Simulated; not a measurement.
## Where the muon stops in LaCl3

Aim: the sites at which an implanted muon comes to rest in LaCl3, and what a muon-spin experiment would see there. The muon is a hydrogen atom in the runs.

Method: DFT, PBE, plane-wave PAW, PAW set soft_2, spin-polarised where the cell is neutral, scalar-relativistic.

## 1. The structure

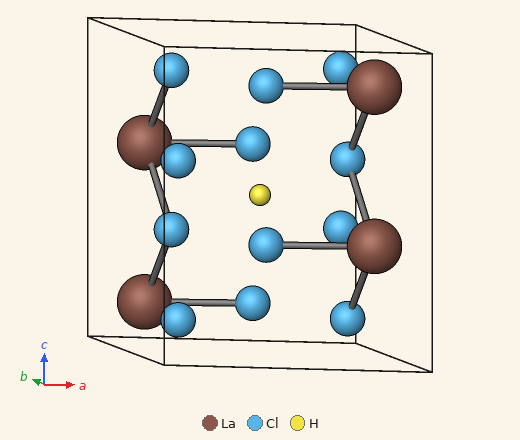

Start, viewed slightly off an axis; lanthanum brown, chlorine blue, hydrogen yellow. Bonds to atoms that aren't drawn are left out.

The cell holds 17 atoms: 4 La, 12 Cl and 1 H. Cell: a = 7.544 Å, b = 7.544 Å, c = 8.743 Å, α = 90.0°, β = 90.0°, γ = 120.0°. It derives from LaCl3. Nearest the centre at fractional (0.004, 0.009, -0.002): H17 at 0.00 Å, Cl8 at 2.84 Å, Cl11 at 2.85 Å, Cl10 at 2.87 Å, Cl13 at 2.91 Å, Cl16 at 2.93 Å, Cl5 at 2.94 Å, Cl12 at 4.18 Å. The cell carries charge +1.

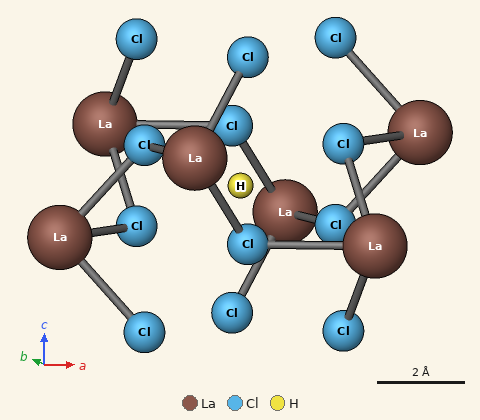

The atoms within 5 Å of the centre.

## 2. Start at (0.004, 0.009, -0.002), cell charge +1

The muon is put into a void, 2.84 Å from the nearest atom. The cell has one electron fewer, as for a bare positive muon.

The input, input.yaml:

```yaml
crystal:
  lattice:
    - [3.77200621, -6.5333064, 0.0]
    - [3.77200621, 6.5333064, 0.0]
    - [0.0, 0.0, 8.74336148]
  atoms:
    - { symbol: La, position: [0.666666667, 0.333333333, 0.125] }
    - { symbol: La, position: [0.666666667, 0.333333333, 0.625] }
    - { symbol: La, position: [0.333333333, 0.666666667, 0.375] }
    - { symbol: La, position: [0.333333333, 0.666666667, 0.875] }
    - { symbol: Cl, position: [0.610335, 0.69640729, 0.125] }
    - { symbol: Cl, position: [0.610335, 0.69640729, 0.625] }
    - { symbol: Cl, position: [0.389665, 0.30359271, 0.375] }
    - { symbol: Cl, position: [0.389665, 0.30359271, 0.875] }
    - { symbol: Cl, position: [0.69640729, 0.08607229, 0.375] }
    - { symbol: Cl, position: [0.69640729, 0.08607229, 0.875] }
    - { symbol: Cl, position: [0.08607229, 0.389665, 0.125] }
    - { symbol: Cl, position: [0.08607229, 0.389665, 0.625] }
    - { symbol: Cl, position: [0.30359271, 0.91392771, 0.125] }
    - { symbol: Cl, position: [0.30359271, 0.91392771, 0.625] }
    - { symbol: Cl, position: [0.91392771, 0.610335, 0.375] }
    - { symbol: Cl, position: [0.91392771, 0.610335, 0.875] }
    - { symbol: H, position: [0.00433, 0.00892, -0.00229] }
total_charge: 1
kpoints:
  mp_grid: { grid: [2, 2, 2] }
scf:
  lower_state_search: "off"
  occupations: { method: fermi_dirac, width: 0.02 }
hamiltonian:
  xc: pbe
output:
  efg:
    contact_densities: true
    quadrupole_moments_barn: { La: 0.206, Cl: -0.08112 }
  forces: true
# [... lines on directions and stored grids left out ...]
relax:
  f_tol: 0.03
  max_steps: 35
```

On the command line:

```sh
dft run input.yaml --threads 4 --pin off --max-ram 8192MiB --backend cpu --events-out ev --progress --plain --runs-dir out
```

Numbers of over 12 decimals in the logs are rounded to 6 here.

What it wrote:

```text
La: output.efg is read without spin–orbit coupling, which moves field gradients at and beside such atoms by some per cent and up to a factor of two; PAW files take it under magnetization.noncollinear and magnetization.spin_orbit
Engine: dft, x86_64-unknown-linux-gnu
Pseudopotentials: kind: paw
Pseudopotential: La, paw, valence charge 11, recommended cutoff 420 eV (normal), La.paw
Pseudopotential: Cl, paw, valence charge 7, recommended cutoff 420 eV (normal), Cl.paw
Pseudopotential: H, paw, valence charge 1, recommended cutoff 420 eV (normal), H.paw
Functional definition: PBE
  parameter kappa = 0.804
  parameter beta = 0.066725
  exchange = pbe_x(kappa = kappa, mu = beta*pi^2/3)
  correlation = pbe_c(beta = beta)
Crystal: 17 atoms, lattice volume = 430.937 Å³
Basis set: ecut = 420 eV, 8429 PW (Γ), exchange–correlation on 108×108×120 points (8 copies of the dense FFT grid, shifted against one another)
Bands: 81, of which v1, the nominal top of the filled ones, is band 64 counted from 1 (63 counted from 0)
Symmetry: 1 space group operations
Space group: P1 (ITA 1), of the structure as read, at distance tolerance 7.6e-5 Å
k-points: 8
Non-local potential: La, projectors of the file, l = 0: 3, l = 1: 2, l = 2: 2, l = 3: 3
Non-local potential: Cl, projectors of the file, l = 0: 2, l = 1: 2, l = 2: 2
Non-local potential: H, projectors of the file, l = 0: 2, l = 1: 1
PAW form: soft (Blöchl's): semilocal exchange-correlation on the pseudo side does not see the compensation charge
PAW one-centre angular grid: La, 590 points (default); XC on 64 Gauss nodes
PAW one-centre angular grid: Cl, 110 points (default); XC on 64 Gauss nodes
PAW one-centre angular grid: H, 110 points (default); XC on 64 Gauss nodes
Initial density: superposition of atomic densities (neutral atoms scaled as one to the charged cell's electrons: chi_scale 0, normalization atom), corrected by the library's trained network
Initial wavefunctions: pseudopotential atomic-orbital guess
Functional: x = pbe(κ = 0.804, μ = 0.219515), c = pbe(β = 0.066725)
SCF iter   1: F=—  HF=-38012.326561 eV  |F-HF|=—  |Δ(HF+E_count)|=         —  Δρ=2.05e-2  dr2=4.69e0  ethr=1.77e-3  ⟨swp⟩=5.2  Hψ=2369  notcnv=0
preconditioner: auto → Resta (q_TF=auto, 2.229 Å⁻¹)  ε∞=4.9  [insulator: Δε(μ)=2.573 eV  Ē_g=9.949 eV  σ=0.020 eV  W_gap=1.00  n_scr=84 (ndim 8)  ℏωp=19.6 eV  f_vac=0.065  D(μ)=0.00/eV (n_scr^D=0)  ε∞_Penn≈4.9]
SCF iter   2: F=—  HF=-38011.154463 eV  |F-HF|=—  |Δ(HF+E_count)|=    1.17e0  Δρ=7.79e-3  dr2=8.92e-1  ethr=1.77e-3  ⟨swp⟩=3.0  Hψ=875  notcnv=0  defer=76
SCF iter   3: F=—  HF=-38011.015485 eV  |F-HF|=—  |Δ(HF+E_count)|=   1.39e-1  Δρ=7.54e-3  dr2=3.40e-1  ethr=6.97e-4  ⟨swp⟩=3.0  Hψ=1029  notcnv=0  defer=76
[...]
NSCF: frozen V_eff on 8 k-points
[...]
SCF converged after 6 iterations
Free energy (F): -38014.115656 eV
Harris-Foulkes:  -38014.115656 eV  (|F-HF|=3.31e-9)
Internal energy: -38014.115656 eV  (E = F + TS)
E sigma→0 (E₀):  -38014.115656 eV
Fermi energy:    5.915929 eV
[...]
--- Forces (eV/Å), atoms counted from 1 ---
  atom   1  La     0.00320550    -0.01651326     0.01331484
  atom   2  La     0.00012729    -0.00535218    -0.01113944
  atom   3  La    -0.00811522    -0.00293349    -0.01239309
  atom   4  La     0.01250810     0.00721124    -0.00126685
  atom   5  Cl    -0.00402553    -0.00168992    -0.00251260
  atom   6  Cl    -0.00732276    -0.00190749     0.00639373
  atom   7  Cl    -0.00101288     0.00095432    -0.00583586
  atom   8  Cl    -0.02168564     0.00975725     0.01030842
[...]
atom  14  Cl     0.00323696     0.00209826     0.00219562
  atom  15  Cl     0.00362876     0.00351439     0.00020039
  atom  16  Cl     0.00329165     0.00147812     0.00289814
  atom  17  H     -0.00196652     0.01493793     0.00679375
  max |Σ_I F_I| component: 4.60e-5 eV/Å
--- PAW observables at the nuclei: V_zz in 10²¹ V/m², potentials from the cell's mean, atoms counted from 1 ---
[...]
atom  16  Cl V_zz =    -5.449475   η = 0.5652   by run symmetry: allowed   C_q = +10.6890 MHz
            electrostatic potential = -1776.210836 V   contact ρ = 24094.944948 e/Å³
  atom  17  H  V_zz =    +1.222177   η = 0.0202   by run symmetry: allowed
            electrostatic potential = -37.171882 V   contact ρ = 2.316518 e/Å³
--- Band table (eV; the first three rows and the last of 8) ---
  k-point 0: bands = [... 60 lower, 3.6125, 3.9218, 3.9376, 4.0074, 7.7934, 7.8098, 7.8718, 7.8779, ... 13 higher]
  k-point 1: bands = [... 60 lower, 3.6679, 3.6765, 3.7406, 3.8179, 7.8243, 7.8285, 7.8339, 7.8697, ... 13 higher]
  k-point 2: bands = [... 60 lower, 3.7094, 3.7202, 3.7845, 3.9824, 7.8209, 7.8447, 7.8813, 7.8890, ... 13 higher]
  k-point 7: bands = [... 60 lower, 3.7622, 3.7975, 3.8645, 3.9196, 7.8485, 7.8591, 7.8664, 7.8749, ... 13 higher]
--- Relaxed structure (16 steps of the walk, 16 accepted, 0 SCFs on fresh bases) ---
  F+E_penalty+E_count = -38014.11565578 eV   max|allowed force component| = 2.168e-2 eV/Å
  atoms:
    - { symbol: La, position: [0.635643, 0.310047, 0.123445] }
    - { symbol: La, position: [0.670807, 0.326802, 0.618159] }
    - { symbol: La, position: [0.343790, 0.664562, 0.381022] }
    - { symbol: La, position: [0.330767, 0.673603, 0.864739] }
    - { symbol: Cl, position: [0.592078, 0.678011, 0.119104] }
    - { symbol: Cl, position: [0.613939, 0.687657, 0.628740] }
    - { symbol: Cl, position: [0.382829, 0.292755, 0.378226] }
    - { symbol: Cl, position: [0.349098, 0.276722, 0.880353] }
    - { symbol: Cl, position: [0.691896, 0.073489, 0.372820] }
    - { symbol: Cl, position: [0.685100, 0.078379, 0.871690] }
    - { symbol: Cl, position: [0.067802, 0.330738, 0.126755] }
    - { symbol: Cl, position: [0.085116, 0.385338, 0.623601] }
    - { symbol: Cl, position: [0.286999, 0.890411, 0.125541] }
    - { symbol: Cl, position: [0.296175, 0.908357, 0.619967] }
    - { symbol: Cl, position: [0.912718, 0.583283, 0.357334] }
    - { symbol: Cl, position: [0.900326, 0.587221, 0.882063] }
    - { symbol: H, position: [0.159247, 0.261545, 0.024150] }
```

Elapsed: 54 s, on 4 threads of AMD EPYC 7R43, shared host; peak memory 1.3 GiB.

Step by step:

```
step  energy less that of the first step (eV)  largest force component (eV/Å)
   1                                   0.0000                          0.6171
   2                                  -0.1228                          0.8659
   3                                  -0.4105                          0.8764
   4                                  -0.7234                          1.3645
   5                                  -1.1563                          1.7499
   6                                  -1.6766                          1.8613
   7                                  -2.2219                          1.4858
   8                                  -2.6781                          0.6236
   9                                  -2.9725                          0.5139
  10                                  -3.0801                          0.3021
  11                                  -3.1111                          0.1486
  12                                  -3.1251                          0.1241
  13                                  -3.1291                          0.0231
  14                                  -3.1291                          0.0230
  15                                  -3.1298                          0.0296
  16                                  -3.1306                          0.0217
```

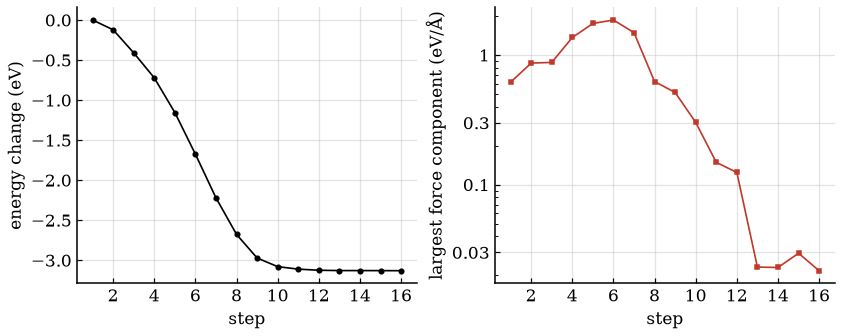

Energy and largest force along the relaxation.

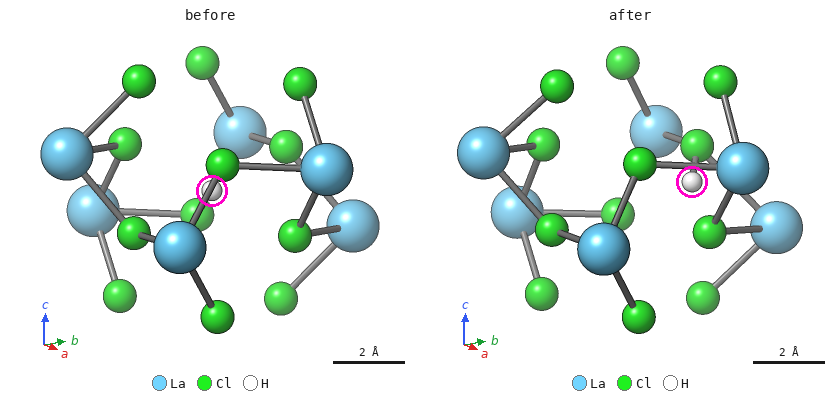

Before and after: the atoms that start within 5 Å of the centre. H17, which moves most, is ringed if it is among them.

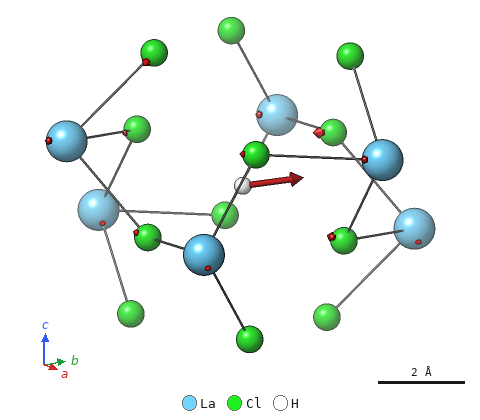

Displacements in the relaxation near the centre, scaled; the longest in the cell stands for 1.68 Å.

The atoms that moved most (Å):

```
atom      dx      dy      dz  length
 H17   1.537   0.638   0.231   1.680
Cl11  -0.291  -0.266   0.015   0.394
 Cl8  -0.254   0.089   0.047   0.274
Cl15  -0.107  -0.169  -0.154   0.252
 La1  -0.205   0.051  -0.014   0.211
Cl16  -0.138  -0.062   0.062   0.164
Cl13  -0.151  -0.045   0.005   0.158
 Cl5  -0.138  -0.001  -0.052   0.148
```

The relaxed structure:

```xyz
17
Lattice="3.7720 -6.5333 0.0000 3.7720 6.5333 0.0000 0.0000 0.0000 8.7434" Properties=species:S:1:pos:R:3 pbc="T T T"
La    3.5671   -2.1272    1.0793
La    3.7630   -2.2475    5.4048
La    3.8035    2.0957    3.3314
La    3.7885    2.2399    7.5607
Cl    4.7908    0.5614    1.0414
Cl    4.9096    0.4816    5.4973
Cl    2.5483   -0.5885    3.3070
Cl    2.3606   -0.4729    7.6972
Cl    2.8870   -4.0402    3.2597
Cl    2.8798   -3.9639    7.6215
Cl    1.5033    1.7178    1.1083
Cl    1.7746    1.9614    5.4524
Cl    4.4412    3.9423    1.0976
Cl    4.5435    3.9996    5.4206
Cl    5.6429   -2.1523    3.1243
Cl    5.6110   -2.0456    7.7122
H     1.5872    0.6683    0.2112
```

Nearest to the muon at the end: Cl 1.38 Å, Cl 1.87 Å, La 3.04 Å, Cl 3.31 Å, Cl 3.40 Å, Cl 3.48 Å. The second moment of the nuclear dipoles gives a zero-field width Δ of 0.158 μs⁻¹.

## 3. Start at (0.004, 0.009, -0.002), neutral cell

The muon is put into a void, 2.84 Å from the nearest atom. The cell keeps the electron, as for muonium.

input.yaml, as its differences from that of step 2:

```diff
@@ -22,4 +22,5 @@
     - { symbol: Cl, position: [0.91392771, 0.610335, 0.875] }
-    - { symbol: H, position: [0.00433, 0.00892, -0.00229] }
-total_charge: 1
+    - { symbol: H, position: [0.00433, 0.00892, -0.00229], spin: 0.8 }
+magnetization:
+  spin_polarized: true
 kpoints:
```

What it wrote:

```text
[...]
Crystal: 17 atoms, lattice volume = 430.937 Å³
Basis set: ecut = 420 eV, 8429 PW (Γ), exchange–correlation on 108×108×120 points (8 copies of the dense FFT grid, shifted against one another)
Bands: 82, of which v1, the nominal top of the filled ones, is band 65 counted from 1 (64 counted from 0)
Symmetry: 1 space group operations
[...]
k-points: 8
[...]
Starting moments: Σ|m| = 0.8 μB on 1 of 17 sites
[...]
SCF iter   1: F=—  HF=-38017.363119 eV  |F-HF|=—  |Δ(HF+E_count)|=         —  Δρ=5.45e-2 (↑5.45e-2 ↓5.17e-2)  dr2=1.19e2  dr2_m=2.53e-1  M=0.016 μB ∫|m|=0.220 μB  β_m=0.30  ethr=3.10e-3  ⟨swp⟩=4.6  Hψ=4459  notcnv=0
[...]
spin=Collinear: Kerker preconditioning applied to the charge; magnetization (m = ρ↑ − ρ↓) channel mixes plain (no charge-response kernel on spin).
[...]
F+E_penalty+E_count = -38006.56516614 eV   max|allowed force component| = 2.376e-2 eV/Å
  atoms:
    - { symbol: La, position: [0.666737, 0.333539, 0.125429] }
    - { symbol: La, position: [0.666825, 0.333552, 0.623976] }
    - { symbol: La, position: [0.333485, 0.666891, 0.375962] }
    - { symbol: La, position: [0.333401, 0.666858, 0.874591] }
    - { symbol: Cl, position: [0.607813, 0.694393, 0.125673] }
    - { symbol: Cl, position: [0.611277, 0.697362, 0.625004] }
    - { symbol: Cl, position: [0.388896, 0.302992, 0.374995] }
    - { symbol: Cl, position: [0.392558, 0.306005, 0.874198] }
    - { symbol: Cl, position: [0.697286, 0.086179, 0.374974] }
    - { symbol: Cl, position: [0.694078, 0.086660, 0.874261] }
    - { symbol: Cl, position: [0.086592, 0.392481, 0.125783] }
    - { symbol: Cl, position: [0.086113, 0.388974, 0.625001] }
    - { symbol: Cl, position: [0.305762, 0.913593, 0.125721] }
    - { symbol: Cl, position: [0.302908, 0.914181, 0.624981] }
    - { symbol: Cl, position: [0.914119, 0.611368, 0.374993] }
    - { symbol: Cl, position: [0.913534, 0.607759, 0.874296] }
    - { symbol: H, position: [0.00294498, 0.0061326, -0.00212825] }
[key lines of the parts left out:]
SCF converged after 6 iterations
Magnetization: 1.0000 μB (65.0000 up, 64.0000 down)
Free energy (F): -38006.565166 eV
Fermi energy:    6.480999 eV
```

Wall time 21 s (4 threads); peak memory 1.5 GiB.

The steps of the relaxation:

```
step  energy less that of the first step (eV)  largest force component (eV/Å)
   1                                   0.0000                          0.0557
   2                                  -0.0028                          0.0238
```

The atoms that moved most (Å):

```
atom      dx      dy      dz  length
 Cl8   0.020  -0.003  -0.007   0.021
Cl10  -0.007   0.019  -0.006   0.021
Cl11   0.013   0.015   0.007   0.021
Cl16  -0.011  -0.014  -0.006   0.019
Cl13   0.007  -0.016   0.006   0.019
 Cl5  -0.017   0.003   0.006   0.018
 H17  -0.016  -0.009   0.001   0.018
 La2   0.001   0.000  -0.009   0.009
```

Final coordinates:

```cif
data_structure
_symmetry_space_group_name_H-M 'P 1'
_symmetry_Int_Tables_number 1
_cell_length_a 7.5440
_cell_length_b 7.5440
_cell_length_c 8.7434
_cell_angle_alpha 90.000
_cell_angle_beta 90.000
_cell_angle_gamma 120.000
_cell_volume 430.94
loop_
_atom_site_label
_atom_site_type_symbol
_atom_site_fract_x
_atom_site_fract_y
_atom_site_fract_z
_atom_site_occupancy
La1 La 0.66674 0.33354 0.12543 1
La2 La 0.66683 0.33355 0.62398 1
La3 La 0.33348 0.66689 0.37596 1
La4 La 0.33340 0.66686 0.87459 1
Cl5 Cl 0.60781 0.69439 0.12567 1
Cl6 Cl 0.61128 0.69736 0.62500 1
Cl7 Cl 0.38890 0.30299 0.37499 1
Cl8 Cl 0.39256 0.30600 0.87420 1
Cl9 Cl 0.69729 0.08618 0.37497 1
Cl10 Cl 0.69408 0.08666 0.87426 1
Cl11 Cl 0.08659 0.39248 0.12578 1
Cl12 Cl 0.08611 0.38897 0.62500 1
Cl13 Cl 0.30576 0.91359 0.12572 1
Cl14 Cl 0.30291 0.91418 0.62498 1
Cl15 Cl 0.91412 0.61137 0.37499 1
Cl16 Cl 0.91353 0.60776 0.87430 1
H17 H 0.00294 0.00613 0.99787 1
```

Nearest to the muon at the end: Cl 2.88 Å, Cl 2.88 Å, Cl 2.90 Å, Cl 2.92 Å, Cl 2.94 Å, Cl 2.94 Å. The cell keeps 1.00 μB; muon coupling A_iso 4618 MHz.

## 4. Start at (0.822, 0.860, 0.140), cell charge +1

The muon is put 1.46 Å from its nearest atom, a rough guess at a bonding site. The cell has one electron fewer, as for a bare positive muon.

input.yaml, as its differences from that of step 3:

```diff
@@ -22,5 +22,4 @@
     - { symbol: Cl, position: [0.91392771, 0.610335, 0.875] }
-    - { symbol: H, position: [0.00433, 0.00892, -0.00229], spin: 0.8 }
-magnetization:
-  spin_polarized: true
+    - { symbol: H, position: [0.82189, 0.86002, 0.14006] }
+total_charge: 1
 kpoints:
@@ -37,3 +36,2 @@
   forces: true
-# [... lines on directions and stored grids left out ...]
 relax:
```

What it wrote:

```text
[...]
Crystal: 17 atoms, lattice volume = 430.937 Å³
Basis set: ecut = 420 eV, 8429 PW (Γ), exchange–correlation on 108×108×120 points (8 copies of the dense FFT grid, shifted against one another)
Bands: 81, of which v1, the nominal top of the filled ones, is band 64 counted from 1 (63 counted from 0)
Symmetry: 1 space group operations
[...]
k-points: 8
[...]
SCF iter   1: F=—  HF=-38013.596762 eV  |F-HF|=—  |Δ(HF+E_count)|=         —  Δρ=7.27e-3  dr2=5.90e-1  ethr=1.77e-3  ⟨swp⟩=5.6  Hψ=2645  notcnv=0
[...]
SCF iter   7: F=-38013.399510 eV  HF=-38013.399509 eV  |F-HF|=1.11e-6  |Δ(HF+E_count)|=   1.45e-5  Δρ=1.25e-5  dr2=1.01e-6  ethr=8.72e-9  ⟨swp⟩=4.0  Hψ=1984  notcnv=0
SCF 1 converged in 7 iterations: F = -38013.399510 eV  dr2 = 1.01e-6
[...]
F+E_penalty+E_count = -38014.09532552 eV   max|allowed force component| = 2.891e-2 eV/Å
  atoms:
    - { symbol: La, position: [0.675184, 0.310704, 0.125733] }
    - { symbol: La, position: [0.656980, 0.333046, 0.625652] }
    - { symbol: La, position: [0.317819, 0.664326, 0.386928] }
    - { symbol: La, position: [0.317722, 0.664999, 0.864079] }
    - { symbol: Cl, position: [0.650558, 0.719109, 0.125873] }
    - { symbol: Cl, position: [0.601352, 0.693062, 0.625606] }
    - { symbol: Cl, position: [0.398776, 0.314627, 0.361860] }
    - { symbol: Cl, position: [0.399377, 0.315625, 0.889823] }
    - { symbol: Cl, position: [0.694181, 0.075718, 0.379539] }
    - { symbol: Cl, position: [0.694037, 0.075953, 0.871624] }
    - { symbol: Cl, position: [0.098694, 0.389233, 0.125543] }
    - { symbol: Cl, position: [0.078402, 0.381607, 0.625645] }
    - { symbol: Cl, position: [0.305055, 0.904540, 0.125657] }
    - { symbol: Cl, position: [0.290018, 0.918612, 0.625462] }
    - { symbol: Cl, position: [0.909398, 0.604177, 0.374617] }
    - { symbol: Cl, position: [0.909370, 0.604309, 0.876644] }
    - { symbol: H, position: [0.824967, 0.890374, 0.129775] }
[key lines of the parts left out:]
SCF converged after 6 iterations
Free energy (F): -38014.095326 eV
Fermi energy:    5.973421 eV
```

It took 18 s on 4 threads; peak memory 1.3 GiB; 64 s of CPU time.

The steps of the relaxation:

```
step  energy less that of the first step (eV)  largest force component (eV/Å)
   1                                   0.0000                          3.0610
   2                                  -0.5274                          1.4522
   3                                  -0.6722                          0.1776
   4                                  -0.6912                          0.0508
   5                                  -0.6949                          0.0301
   6                                  -0.6958                          0.0289
```

The atoms that moved most (Å):

```
atom      dx      dy      dz  length
 Cl5   0.237  -0.114   0.008   0.264
 H17   0.126   0.178  -0.090   0.236
 La1  -0.053  -0.203   0.006   0.210
 Cl8   0.082   0.015   0.130   0.154
 La3  -0.067   0.086   0.104   0.151
 La4  -0.065   0.091  -0.095   0.147
 Cl7   0.076   0.013  -0.115   0.138
Cl14  -0.034   0.119   0.004   0.124
```

Nearest to the muon at the end: Cl 1.30 Å, Cl 3.01 Å, Cl 3.07 Å, Cl 3.26 Å, Cl 3.32 Å, Cl 3.37 Å. The second moment of the nuclear dipoles gives a zero-field width Δ of 0.170 μs⁻¹.

(Part 1 of 2 ends here.)

[Logs are printed without paths, hosts, clocks, repeated set-up lines and the standing remarks that a program may print on its own settings, such as how far it seeks lower states.]

[Hosts, paths, dates, database ids (printed as entryN), source tags and the programs' standing remarks are cut or masked in the printed files.]
